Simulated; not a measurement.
B$_{2}$SiH$_{6}$O: geometry relaxation (part 1 of 2)

- system: B$_{2}$SiH$_{6}$O, SMILES BOB[SiH3]
- method: RKS PBE0-D4/def2-TZVP

The geometry: PBE-D4/def2-SVP start. Figures and captions count atoms from 1; the log counts them from 0 in places.

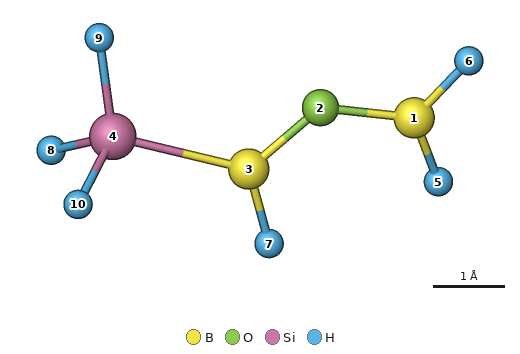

Figure 1. The structure as given in the input (ball-and-stick view, seen at a tilt; atoms are numbered from 1 in the order of the input). Bond lengths as drawn: B–H 1.22 to 1.23 Å, B–O 1.38 Å, B–Si 2.04 Å and H–Si 1.51 Å.

Input
```yaml
crystal:
  periodic: [false, false, false]
  atoms:
    - {symbol: B, position_ang: [-0.809546, 1.682943, -1.429016]}
    - {symbol: O, position_ang: [-0.558903, 0.900781, -0.323037]}
    - {symbol: B, position_ang: [0.314376, -0.164132, -0.259556]}
    - {symbol: Si, position_ang: [0.436887, -1.293160, 1.429721]}
    - {symbol: H, position_ang: [-0.322435, 1.381495, -2.505324]}
    - {symbol: H, position_ang: [-1.525831, 2.652164, -1.269686]}
    - {symbol: H, position_ang: [1.020561, -0.397803, -1.233186]}
    - {symbol: H, position_ang: [0.342565, -2.758103, 1.079009]}
    - {symbol: H, position_ang: [-0.611939, -0.972607, 2.461536]}
    - {symbol: H, position_ang: [1.797464, -1.082777, 2.052438]}
basis:
  gaussian: {orbitals: def2-TZVP}
hamiltonian: {xc: pbe0, dispersion: d4}
relax: {f_tol: 0.005, max_steps: 150}
```

Hardware: 2 threads of Arm Neoverse V1, 23 GiB of memory available, shared host.

Run as:
```bash
dft run in.yaml --threads 2 --pin off --events-out ev --progress --plain --max-ram 4352MiB
```

What the program printed
```
Functional definition: PBE0
  name "PBE0"
  cite "Adamo & Barone, J. Chem. Phys. 110, 6158 (1999) doi:10.1063/1.478522"
  cite "Perdew, Burke & Ernzerhof, Phys. Rev. Lett. 77, 3865 (1996) doi:10.1103/PhysRevLett.77.3865"
  parent pbe
  parameter a = 0.25
  parameter kappa = 0.804
  parameter beta = 0.06672455060314922
  exchange = (1 - a)*pbe_x(kappa = kappa, mu = beta*pi^2/3) + a*exact_x
  correlation = pbe_c(beta = beta)
1021 factors; their error is unknown
mean field evaluation 1: about -11366.2520 eV, gradient 4.4e1 eV
mean field evaluation 2: about -11360.3426 eV, gradient 7.3e1 eV
mean field evaluation 4: about -11369.6859 eV, gradient 1.5e0 eV
mean field evaluation 8: about -11369.6936 eV, gradient 1.0e-1 eV
mean field evaluation 16: about -11369.7266 eV, gradient 8.4e-5 eV
mean field -11369.72664057 eV, -417.8297473633 hartree, gradient 8.8e-6 eV, S^2 0.000000; 0 other end points of the search recorded, 0 dependent functions left out
the calculation of the forces begins
reference -11369.72667903 eV, -417.8297487769 hartree; 19, 19 occupied and 147, 147 virtual orbitals, 1021 factors
relax step   1: F+E_penalty+E_count = -11369.86106059 eV  Δ(F+E_penalty+E_count) = +0.000e0 eV  max|allowed force component| = 4.178e-1 eV/Å  Δτ_max = 0.0000 Å  (27 SCF iters, accepted)
these checks for a lower state are left out or cut short: starts, cluster_reference, orbital_swaps, neighbouring_geometries, increment
1021 factors; their error is unknown
mean field -11369.75503192 eV, -417.8307907264 hartree, gradient 1.6e-5 eV, S^2 0.000000; 0 other end points of the search recorded, 0 dependent functions left out
[... from here on the field's lines of each further geometry are left out, up to the last ...]
relax step   2: F+E_penalty+E_count = -11369.88992046 eV  Δ(F+E_penalty+E_count) = -2.886e-2 eV  max|allowed force component| = 1.219e-1 eV/Å  Δτ_max = 0.0301 Å  (31 SCF iters, accepted)
relax step   3: F+E_penalty+E_count = -11369.89087937 eV  Δ(F+E_penalty+E_count) = -9.589e-4 eV  max|allowed force component| = 1.610e-1 eV/Å  Δτ_max = 0.0248 Å  (31 SCF iters, accepted)
relax step   4: F+E_penalty+E_count = -11369.89353300 eV  Δ(F+E_penalty+E_count) = -2.654e-3 eV  max|allowed force component| = 1.212e-1 eV/Å  Δτ_max = 0.0623 Å  (30 SCF iters, accepted)
relax step   5: F+E_penalty+E_count = -11369.89452829 eV  Δ(F+E_penalty+E_count) = -9.953e-4 eV  max|allowed force component| = 8.161e-3 eV/Å  Δτ_max = 0.0484 Å  (31 SCF iters, accepted)
relax step   6: F+E_penalty+E_count = -11369.89468593 eV  Δ(F+E_penalty+E_count) = -1.576e-4 eV  max|allowed force component| = 2.929e-2 eV/Å  Δτ_max = 0.0256 Å  (31 SCF iters, accepted)
relax step   7: F+E_penalty+E_count = -11369.89484829 eV  Δ(F+E_penalty+E_count) = -1.624e-4 eV  max|allowed force component| = 1.835e-2 eV/Å  Δτ_max = 0.0324 Å  (31 SCF iters, accepted)
relax step   8: F+E_penalty+E_count = -11369.89489556 eV  Δ(F+E_penalty+E_count) = -4.727e-5 eV  max|allowed force component| = 2.020e-2 eV/Å  Δτ_max = 0.0089 Å  (32 SCF iters, accepted)
relax step   9: F+E_penalty+E_count = -11369.89493201 eV  Δ(F+E_penalty+E_count) = -3.645e-5 eV  max|allowed force component| = 1.869e-2 eV/Å  Δτ_max = 0.0132 Å  (31 SCF iters, accepted)
relax step  10: F+E_penalty+E_count = -11369.89496795 eV  Δ(F+E_penalty+E_count) = -3.594e-5 eV  max|allowed force component| = 2.852e-2 eV/Å  Δτ_max = 0.0072 Å  (32 SCF iters, accepted)
relax step  11: F+E_penalty+E_count = -11369.89500634 eV  Δ(F+E_penalty+E_count) = -3.839e-5 eV  max|allowed force component| = 1.261e-2 eV/Å  Δτ_max = 0.0042 Å  (24 SCF iters, accepted)
relax step  12: F+E_penalty+E_count = -11369.89504418 eV  Δ(F+E_penalty+E_count) = -3.784e-5 eV  max|allowed force component| = 7.426e-3 eV/Å  Δτ_max = 0.0100 Å  (31 SCF iters, accepted)
relax step  13: F+E_penalty+E_count = -11369.89508353 eV  Δ(F+E_penalty+E_count) = -3.935e-5 eV  max|allowed force component| = 9.758e-3 eV/Å  Δτ_max = 0.0187 Å  (31 SCF iters, accepted)
relax step  14: F+E_penalty+E_count = -11369.89510318 eV  Δ(F+E_penalty+E_count) = -1.966e-5 eV  max|allowed force component| = 9.793e-3 eV/Å  Δτ_max = 0.0064 Å  (24 SCF iters, accepted)
relax step  15: F+E_penalty+E_count = -11369.89514335 eV  Δ(F+E_penalty+E_count) = -4.017e-5 eV  max|allowed force component| = 1.257e-2 eV/Å  Δτ_max = 0.0163 Å  (31 SCF iters, accepted)
relax step  16: F+E_penalty+E_count = -11369.89513082 eV  Δ(F+E_penalty+E_count) = +1.253e-5 eV  max|allowed force component| = 2.313e-2 eV/Å  Δτ_max = 0.0135 Å  (31 SCF iters, rejected (line search))
relax step  17: F+E_penalty+E_count = -11369.89516690 eV  Δ(F+E_penalty+E_count) = -2.355e-5 eV  max|allowed force component| = 7.327e-3 eV/Å  Δτ_max = 0.0066 Å  (24 SCF iters, accepted)
relax step  18: F+E_penalty+E_count = -11369.89518514 eV  Δ(F+E_penalty+E_count) = -1.824e-5 eV  max|allowed force component| = 3.767e-3 eV/Å  Δτ_max = 0.0133 Å  (31 SCF iters, accepted)
the calculation of the forces begins
reference -11369.76018397 eV, -417.8309800606 hartree; 19, 19 occupied and 147, 147 virtual orbitals, 1021 factors
relax step  19: F+E_penalty+E_count = -11369.89518681 eV  Δ(F+E_penalty+E_count) = -1.671e-6 eV  max|allowed force component| = 3.990e-3 eV/Å  Δτ_max = 0.0052 Å  (24 SCF iters, accepted)
```

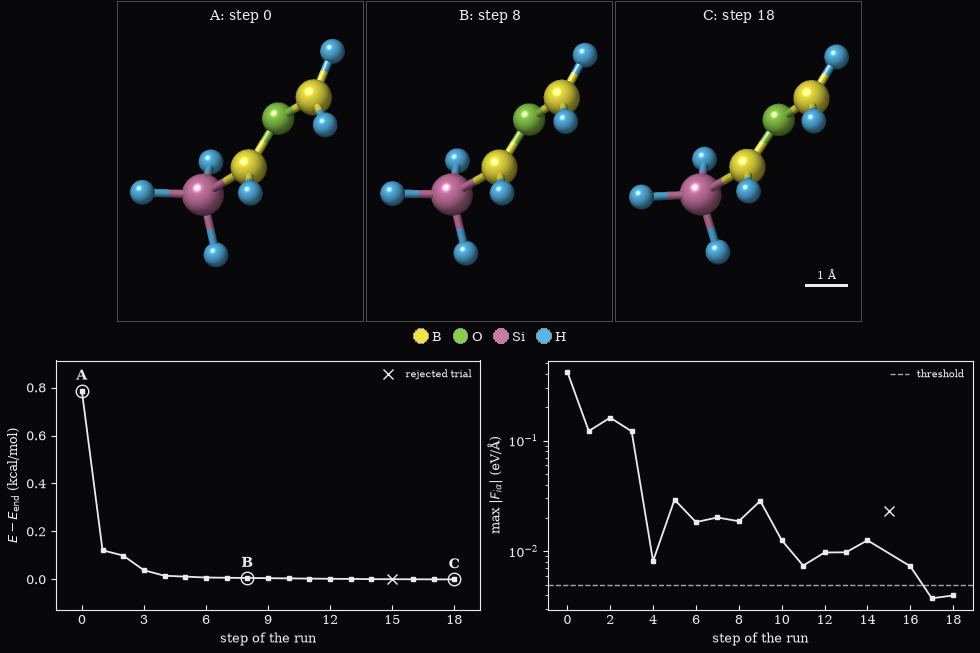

Figure 2. Frames of the relaxation (ball-and-stick view, seen at a tilt) above the curves, on which the letters mark them (the first geometry is step 0 here and step 1 in the log).

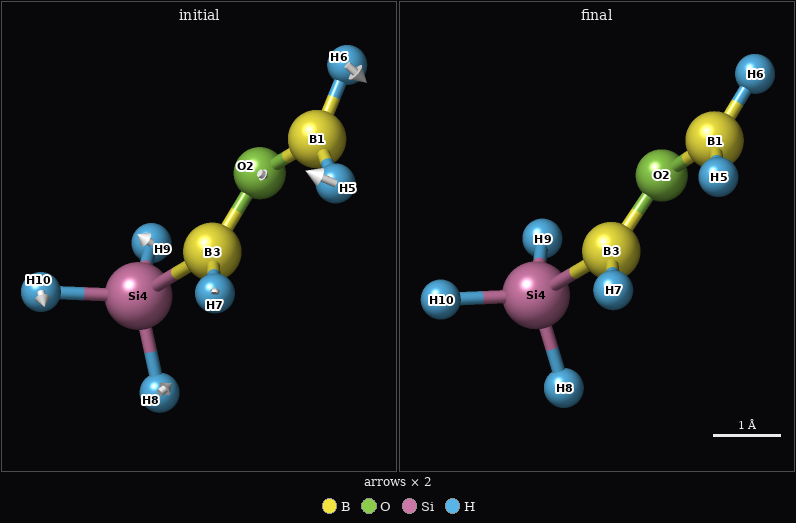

Figure 3. Before (left) and after (right) the relaxation, at one scale (ball-and-stick view, seen at a tilt). The white arrows give the displacements, magnified 2 times. H5 moves most after the best rigid fit: 0.26 Å. By element the largest moves are H 0.26 Å, O 0.08 Å, B 0.02 Å, Si 0.02 Å. Among the contacts that change: B3–H7 1.225 → 1.204 Å, B1–H5 1.219 → 1.199 Å, Si4–H10 1.511 → 1.491 Å, B1–O2 1.378 → 1.368 Å. The energy falls by 0.79 kcal/mol in 18 geometry steps. The largest force component goes from 0.42 to 0.004 eV/Å. The line search rejected the trial step at point 15 (counted from 0) and went back. (Atoms are counted from 1 in the order of the input.)

```
1021 factors; their error is unknown
mean field -11369.76014544 eV, -417.8309786449 hartree, gradient 1.6e-5 eV, S^2 0.000000; 1 other end points of the search recorded, 0 dependent functions left out
the calculation of the forces begins
reference -11369.76018397 eV, -417.8309800606 hartree; 19, 19 occupied and 147, 147 virtual orbitals, 1021 factors
Total energy: -11369.89522534 eV, -417.8359427393 hartree
Atom 0 at    -0.804570     1.660282    -1.422405 Å, force     0.002144     0.002525    -0.000340 eV/Å
Atom 1 at    -0.625398     0.852884    -0.333247 Å, force    -0.000295     0.000437    -0.001526 eV/Å
Atom 2 at     0.292923    -0.158562    -0.255687 Å, force    -0.003990    -0.003779     0.000893 eV/Å
Atom 3 at     0.446863    -1.279431     1.427442 Å, force     0.001864     0.001245     0.000790 eV/Å
Atom 4 at    -0.122960     1.499957    -2.395469 Å, force    -0.001453    -0.000679     0.000706 eV/Å
Atom 5 at    -1.648890     2.502901    -1.347363 Å, force    -0.000275    -0.000493     0.000047 eV/Å
Atom 6 at     0.997834    -0.358286    -1.211657 Å, force     0.002308     0.001062    -0.000957 eV/Å
Atom 7 at     0.220814    -2.712419     1.082335 Å, force    -0.000299    -0.000169    -0.000873 eV/Å
Atom 8 at    -0.508635    -0.889078     2.498440 Å, force    -0.000537     0.000114     0.000714 eV/Å
Atom 9 at     1.835219    -1.169446     1.960511 Å, force     0.000534    -0.000263     0.000545 eV/Å
Dipole moment:     0.022387     0.052655    -0.134266 e Å
```

Trajectory as extended XYZ (Å, eV, eV/Å), 19 frames, from step=1 to step=19
```
10
Properties=species:S:1:pos:R:3:forces:R:3 step=1 energy=-11369.86106
B    -0.8095    1.6829   -1.4290    0.0376  -0.0420   0.0362
O    -0.5589    0.9008   -0.3230    0.1906  -0.0939  -0.3034
B     0.3144   -0.1641   -0.2596   -0.0439   0.2160  -0.3259
Si    0.4369   -1.2932    1.4297    0.0666  -0.1409   0.2142
H    -0.3224    1.3815   -2.5053   -0.1735   0.1118   0.4178
H    -1.5258    2.6522   -1.2697    0.2729  -0.3848  -0.0707
H     1.0206   -0.3978   -1.2332   -0.2800   0.1087   0.3414
H     0.3426   -2.7581    1.0790    0.0049   0.3194   0.0567
H    -0.6119   -0.9726    2.4615    0.2147  -0.0616  -0.2281
H     1.7975   -1.0828    2.0524   -0.2898  -0.0326  -0.1382
10
Properties=species:S:1:pos:R:3:forces:R:3 step=2 energy=-11369.88992
B    -0.7992    1.6739   -1.4187   -0.0171  -0.0572   0.0226
O    -0.5597    0.8928   -0.3186    0.0538  -0.0156  -0.0922
B     0.3077   -0.1675   -0.2617   -0.0037   0.1100  -0.1016
Si    0.4387   -1.2868    1.4255    0.0152  -0.0446   0.0389
H    -0.3099    1.3771   -2.4783   -0.0281   0.0417   0.1219
H    -1.5150    2.6259   -1.2682    0.0840  -0.0958  -0.0250
H     0.9992   -0.3926   -1.2292   -0.0916   0.0198   0.0944
H     0.3390   -2.7352    1.0699    0.0069   0.0688   0.0265
H    -0.6040   -0.9668    2.4429    0.0525  -0.0126  -0.0519
H     1.7865   -1.0721    2.0392   -0.0719  -0.0144  -0.0336
10
Properties=species:S:1:pos:R:3:forces:R:3 step=3 energy=-11369.89088
B    -0.8074    1.6624   -1.4185    0.1610   0.0960   0.0434
O    -0.5623    0.8939   -0.3153   -0.0397  -0.0137   0.0259
B     0.3089   -0.1586   -0.2586   -0.0635  -0.0547  -0.0449
Si    0.4404   -1.2857    1.4217    0.0217   0.0227   0.0116
H    -0.2910    1.3807   -2.4626   -0.0361  -0.0363  -0.0218
H    -1.5102    2.6171   -1.2737   -0.0711  -0.0220  -0.0211
H     0.9794   -0.3920   -1.2309    0.0250   0.0125  -0.0056
H     0.3407   -2.7305    1.0720   -0.0045  -0.0073  -0.0144
H    -0.5986   -0.9646    2.4353   -0.0106   0.0042   0.0133
H     1.7832   -1.0739    2.0335    0.0178  -0.0013   0.0136
10
Properties=species:S:1:pos:R:3:forces:R:3 step=4 energy=-11369.89353
B    -0.7937    1.6725   -1.4149   -0.0034   0.0080   0.0128
O    -0.5771    0.8861   -0.3171    0.0033   0.0173  -0.0463
B     0.2918   -0.1685   -0.2690    0.0099  -0.0838   0.1212
Si    0.4420   -1.2841    1.4253    0.0009   0.0328  -0.0657
H    -0.2420    1.4162   -2.4478    0.0090  -0.0056   0.0083
H    -1.5421    2.5948   -1.2853   -0.0104   0.0077  -0.0095
H     0.9633   -0.4076   -1.2390   -0.0097   0.0253  -0.0281
H     0.3337   -2.7296    1.0796   -0.0019  -0.0076   0.0032
H    -0.5859   -0.9564    2.4491   -0.0002   0.0038   0.0034
H     1.7930   -1.0746    2.0220    0.0026   0.0022   0.0006
10
Properties=species:S:1:pos:R:3:forces:R:3 step=5 energy=-11369.89453
B    -0.7898    1.6736   -1.4121    0.0011   0.0024   0.0004
O    -0.5880    0.8806   -0.3167    0.0014  -0.0082   0.0006
B     0.2817   -0.1748   -0.2676    0.0027  -0.0018   0.0032
Si    0.4435   -1.2839    1.4230   -0.0060  -0.0072   0.0058
H    -0.2018    1.4354   -2.4290    0.0021   0.0058  -0.0051
H    -1.5596    2.5807   -1.2977   -0.0019  -0.0001  -0.0034
H     0.9448   -0.4094   -1.2455   -0.0042   0.0023   0.0030
H     0.3292   -2.7318    1.0863   -0.0003   0.0078   0.0016
H    -0.5761   -0.9477    2.4532    0.0069  -0.0023  -0.0010
H     1.7994   -1.0739    2.0091   -0.0019   0.0013  -0.0051
```

The PBE0-D4/def2-TZVP relaxation behind this (10 atoms in its input) needed 62 s (wall time) on 2 threads of Arm Neoverse V1. The machine was shared, so the time is rough. The program was a development build.
